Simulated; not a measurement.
**Single-point calculation, with input and output: SnPH$_{5}$S**

The run: single-point calculation of SnPH$_{5}$S, SMILES [PH2][SnH2][SH]. Method and program: RKS SPW92 (LDA)/def2-TZVPP.

The geometry comes from this level: PBE0-D4/def2-TZVP.

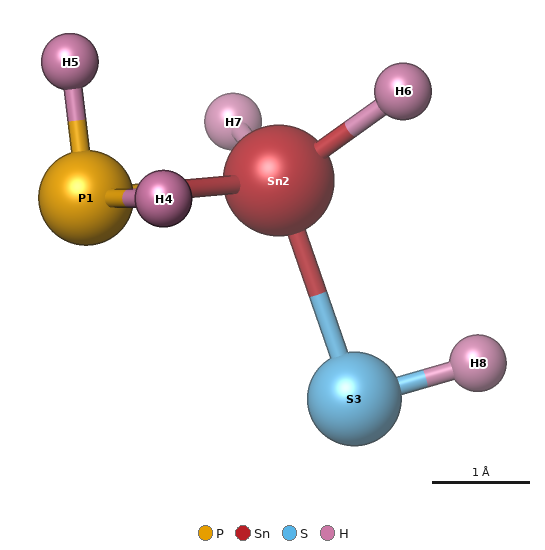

Fig. 1: The structure (ball-and-stick view, seen at a tilt; atoms are numbered from 1 in the order of the input). Sticks mark near contacts. Bond lengths as drawn: H–P 1.42 Å, H–S 1.34 Å, H–Sn 1.71 Å, P–Sn 2.50 Å and S–Sn 2.41 Å.

**Input**
```yaml
crystal:
  periodic: [false, false, false]
  atoms:
    - {symbol: P, position_ang: [-1.142685, 0.603289, -1.565484]}
    - {symbol: Sn, position_ang: [0.589122, 0.064387, 0.153682]}
    - {symbol: S, position_ang: [0.443192, -2.325531, 0.432181]}
    - {symbol: H, position_ang: [-2.182182, 0.622534, -0.597142]}
    - {symbol: H, position_ang: [-0.906481, 2.001197, -1.447163]}
    - {symbol: H, position_ang: [0.328319, 0.773880, 1.686547]}
    - {symbol: H, position_ang: [2.136937, 0.486688, -0.437313]}
    - {symbol: H, position_ang: [0.825979, -2.283545, 1.718791]}
basis:
  gaussian: {orbitals: def2-TZVPP}
hamiltonian: {xc: lda}
output: {orbitals: {seedname: orbitals}}
```

Hardware: 2 threads of AMD EPYC, 23 GiB of memory available, shared host.

Run as:
```bash
dft run in.yaml --threads 2 --pin off --events-out ev --progress --plain --max-ram 4352MiB
```

**Output**
```
Functional definition: SPW92
  name "SPW92"
  cite "Dirac, Proc. Camb. Phil. Soc. 26, 376 (1930) doi:10.1017/S0305004100016108"
  cite "Slater, Phys. Rev. 81, 385 (1951) doi:10.1103/PhysRev.81.385"
  cite "Perdew & Wang, Phys. Rev. B 45, 13244 (1992) doi:10.1103/PhysRevB.45.13244"
  exchange = slater_x
  correlation = pw_c
1254 factors; their error is unknown
mean field evaluation 1: about -25953.9810 eV, gradient 2.9e1 eV
mean field evaluation 2: about -25952.9804 eV, gradient 3.8e1 eV
mean field evaluation 4: about -25956.3334 eV, gradient 2.8e0 eV
mean field evaluation 8: about -25956.3564 eV, gradient 3.9e-2 eV
mean field evaluation 16: about -25956.3362 eV, gradient 9.3e-5 eV
mean field -25956.33617497 eV, -953.8777605938 hartree, gradient 3.2e-5 eV, S^2 0.000000; 0 other end points of the search recorded, 0 dependent functions left out
reference -25956.33621943 eV, -953.8777622274 hartree; 29, 29 occupied and 175, 175 virtual orbitals, 1254 factors
Total energy: -25956.33621943 eV, -953.8777622274 hartree
```

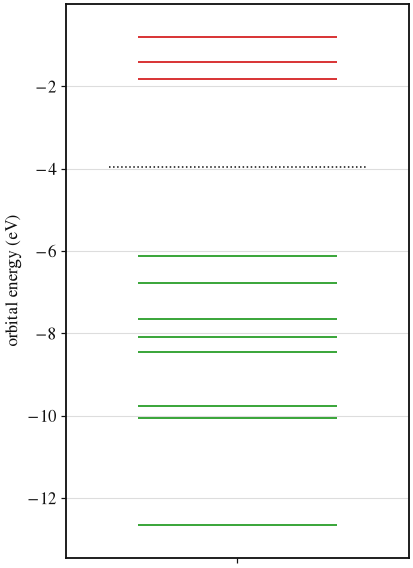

Fig. 2: Orbital energies near the frontier; the dotted line parts filled from empty levels, and levels within 0.02 eV of each other stand side by side. Highest filled −6.12 eV, lowest empty −1.83 eV, 4.29 eV apart.

**Results in brief**

| quantity | value |
| --- | --- |
| outcome | converged |
| total energy | −25956.3362 eV |
| SCF solution under orbital rotations | stable |
| HOMO | −6.12 eV |
| LUMO | −1.83 eV |
| wall time | 1.3 s (CPU time 2.3 s) |
| peak memory | 0.26 GiB |
